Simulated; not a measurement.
# Relaxation around a Li vacancy in LiF

A Li vacancy in LiF, a crystal with space group Fm3̄m: neutral, in a supercell of 53 atoms whose total spin moment was set to 1 μB. The atoms were relaxed with PBEsol.

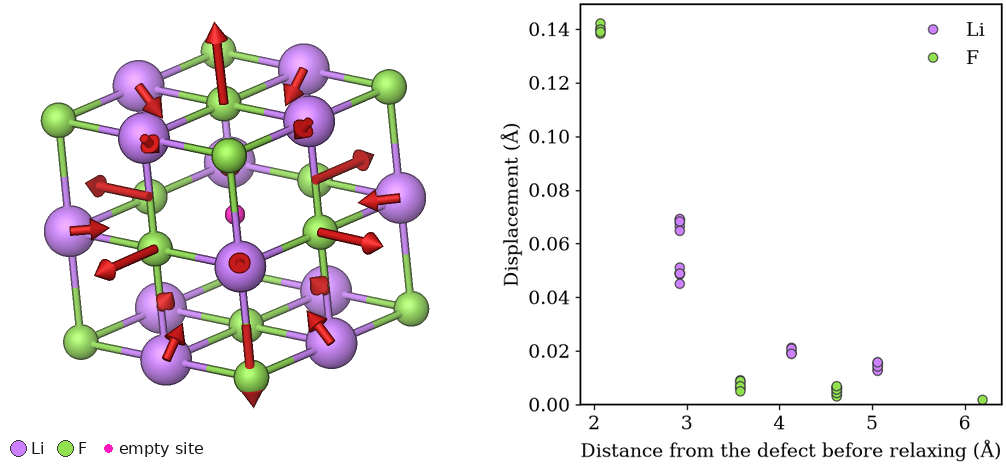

Left: the surroundings of the defect before relaxing, with arrows 11 times as long as the displacements. Right: how far each atom moves.

The nearest neighbours of the empty site are six F. Their distance from it grows from 2.06 to 2.20 Å on average. The largest displacement is 0.14 Å; beyond 4.4 Å, half the shortest distance between a defect and its periodic image, no atom moves by more than 0.02 Å.

Run time: 53 s on 4 threads of Arm Neoverse V2, shared host (relaxation of atoms, PBEsol, spin-polarised, Li26F27, 53 atoms, k-mesh 1×1×1, cutoff 420 eV).
